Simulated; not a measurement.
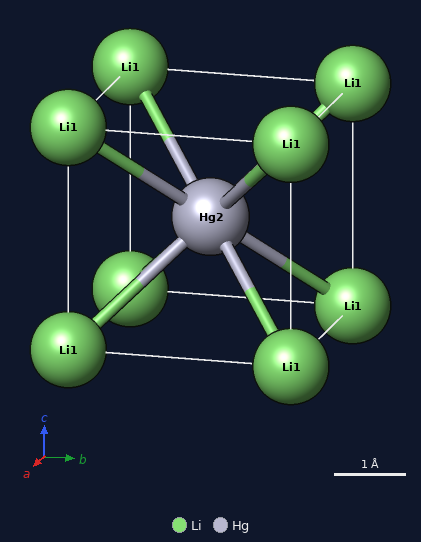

**Figure 1.** The structure (ball-and-stick view of the cell of the calculation, seen slightly off an axis; atoms are numbered from 1 in the order of the input). An atom can appear more than once, as a periodic image. Near neighbours in the periodic cell (some may lie outside the picture): Li has 8 Hg at 2.85 Å; Hg has 8 Li at 2.85 Å.

## LiHg: single-point calculation

The run: single-point calculation of LiHg (2 atoms in the cell). Method and program: DFT, PBE, plane waves, PAW, no spin polarisation.

The structure derives from an entry of the Crystallography Open Database. Figures and captions count atoms from 1; the log counts them from 0 in places.

Output
```
Engine: dft, aarch64-unknown-linux-gnu
Pseudopotentials: kind: paw
Pseudopotential: Li, paw, valence charge 3, recommended cutoff 420 eV (normal), Li.paw
Pseudopotential: Hg, paw, valence charge 20, recommended cutoff 420 eV (normal), Hg.paw
Functional definition: PBE
  parameter kappa = 0.804
  parameter beta = 0.06672455060314922
  exchange = pbe_x(kappa = kappa, mu = beta*pi^2/3)
  correlation = pbe_c(beta = beta)
Crystal: 2 atoms, lattice volume = 35.514 Å³
Basis set: ecut = 420 eV, 739 PW (Γ), exchange–correlation on 48×48×48 points (8 copies of the dense FFT grid, shifted against one another)
Bands: 16, of which v1, the nominal top of the filled ones, is band 12 counted from 1 (11 counted from 0)
Symmetry: 48 space group operations
Space group: Pm-3m (ITA 221), of the structure as read, at distance tolerance 3.3e-5 Å
k-points: 120 of 3375
Non-local potential: Li, projectors of the file, l = 0: 3, l = 1: 2, l = 2: 1
Non-local potential: Hg, projectors of the file, l = 0: 3, l = 1: 2, l = 2: 2, l = 3: 1
PAW form: soft (Blöchl's): semilocal exchange-correlation on the pseudo side does not see the compensation charge
PAW one-centre angular grid: Li, 110 points (default); XC on 64 Gauss nodes
PAW one-centre angular grid: Hg, 590 points (default); XC on 64 Gauss nodes
Initial density: superposition of atomic densities (neutral atoms: chi_scale 0, normalization atom), corrected by the library's trained network
Initial wavefunctions: pseudopotential atomic-orbital guess
Functional: x = pbe(κ = 0.804, μ = 0.2195149727645171), c = pbe(β = 0.06672455060314922)
SCF iter   1: F=—  HF=-14018.894349 eV  |F-HF|=—  |Δ(HF+E_count)|=         —  Δρ=8.33e-4  dr2=1.73e-4  ethr=1.77e-3  ⟨swp⟩=5.9  Hψ=9091  notcnv=0
SCF iter   2: F=—  HF=-14018.894850 eV  |F-HF|=—  |Δ(HF+E_count)|=   5.01e-4  Δρ=5.68e-4  dr2=9.83e-5  ethr=7.54e-7  ⟨swp⟩=2.2  Hψ=4167  notcnv=0
SCF iter   3: F=—  HF=-14018.894832 eV  |F-HF|=—  |Δ(HF+E_count)|=   1.77e-5  Δρ=1.64e-4  dr2=7.93e-6  ethr=4.28e-7  ⟨swp⟩=2.0  Hψ=3107  notcnv=0
SCF iter   4: F=—  HF=-14018.894832 eV  |F-HF|=—  |Δ(HF+E_count)|=   1.87e-7  Δρ=3.26e-5  dr2=3.08e-7  ethr=3.45e-8  ⟨swp⟩=2.1  Hψ=2660  notcnv=0
iter 5 did not close the SCF: its close was put off for the readings that it lacked (scf_convergence_deferred on its scf_iter line)
SCF iter   5: F=-14018.894832 eV  HF=-14018.894832 eV  |F-HF|=3.73e-9  |Δ(HF+E_count)|=   1.93e-7  Δρ=4.58e-6  dr2=7.71e-9  ethr=1.34e-9  ⟨swp⟩=2.2  Hψ=2664  notcnv=0
SCF iter   6: F=-14018.894832 eV  HF=-14018.894832 eV  |F-HF|=7.46e-11  |Δ(HF+E_count)|=   4.01e-9  Δρ=7.89e-7  dr2=3.35e-10  ethr=3.35e-11  ⟨swp⟩=1.9  Hψ=5416  notcnv=0
SCF 1 converged in 6 iterations: F = -14018.894832 eV  dr2 = 3.35e-10
  greatest PAW one-centre occupation: 1.000 electrons in one spin orbital (limit 2), on the Hg atom at site 1 (counted from 0), in its partial waves of l = 0
```

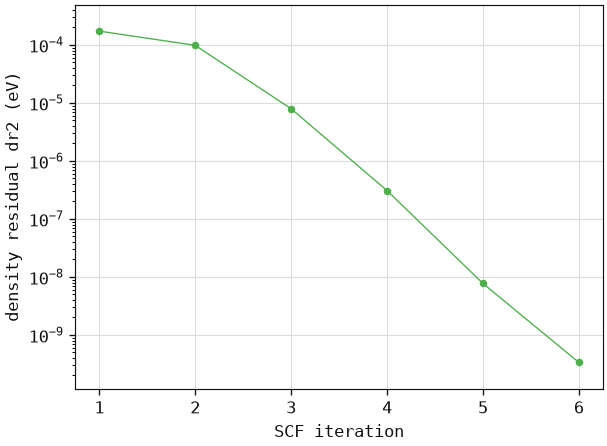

**Figure 2.** Convergence of the self-consistent field: density residual dr2 against the SCF iteration. The residual falls at every step.

```
SCF converged after 6 iterations
Free energy (F): -14018.894832 eV
Harris-Foulkes:  -14018.894832 eV  (|F-HF|=7.46e-11)
Internal energy: -14018.893674 eV  (E = F + TS)
E sigma→0 (E₀):  -14018.894253 eV
Entropy (-TS):   -0.001158 eV (-0.579 meV/atom)
Fermi energy:    11.198528 eV
--- Per-component energies (eV) ---
  E_band       = -529.800139
  E_kinetic    = 626.733934
  E_local      = -3003.892613  (includes V_loc(G=0)·N_el)
  E_nonlocal   = 37.424151
  E_hartree    = 1270.614753
  E_xc         = -232.393619
  E_vxc        = -277.794634  (∫ρ·V_xc dr)
  E_paw        = -9964.743422  (= ΣΔE_a)
  E_vpaw       = -453.500415  (= ΣTr[D̂ρ^β])
  E_aug_tail   = 0.000869  (compensation charges beyond the density's cutoff)
  E_ewald      = -2752.637729
  E_smearing   = -0.001158  (= −TS)
  E_closure    = 0.000000  (closes the sum)
  Σ components = -14018.894832   (vs F -14018.894832, Δ=0.00e0)
--- Forces (eV/Å), atoms counted from 1 ---
  atom   1  Li    -0.00000000     0.00000000    -0.00000000
  atom   2  Hg     0.00000000    -0.00000000     0.00000000
  max |Σ_I F_I| component: 6.69e-29 eV/Å
--- Stress (GPa, compression-positive) ---
        1.722393       0.000000      -0.000000
       -0.000000       1.722393       0.000000
        0.000000       0.000000       1.722393
  P = ⅓ Tr σ = 1.7224 GPa (17.224 kbar)
```

This output came from the following input.

Input file
```yaml
crystal:
  lattice:
    - [3.2870012062, 0.0, 0.0]
    - [0.0, 3.2870012062, 0.0]
    - [0.0, 0.0, 3.2870012062]
  atoms:
    - { symbol: Li, position: [0.0, 0.0, 0.0] }
    - { symbol: Hg, position: [0.5, 0.5, 0.5] }
basis:
  ecutwfc: 420
  ecutrho_ratio: 4
kpoints:
  mp_grid: { grid: [15, 15, 15] }
hamiltonian:
  xc: pbe
scf:
  occupations: { method: gaussian, width: 0.05 }
  mixing: { preconditioner: ldos }
output:
  forces: true
  stress: true
```

Launch command:
```bash
dft run input.yaml --threads 4 --pin off --max-ram 9216MiB --backend cpu --events-out ev --progress --plain --runs-dir out
```

Key numbers

- outcome: converged
- space group (tolerance 0.01 Å): Pm-3m (221)
- electrons treated: 23
- free energy: −14018.8948 eV
- Fermi energy: 11.199 eV
- pressure: 1.72 GPa
- largest force (length of the vector): under 0.001 eV/Å
- hardware: 4 threads of Arm Neoverse V2, 112 GiB of memory available, shared host
- wall time: 0.8 s (CPU time 2.7 s)
- peak memory: 0.35 GiB

Notes

Settings chosen away from the usual ones: scf.mixing.preconditioner = "ldos", kpoints.mp_grid.grid = [15, 15, 15]. Spin–orbit coupling is left out, which matters for Hg.
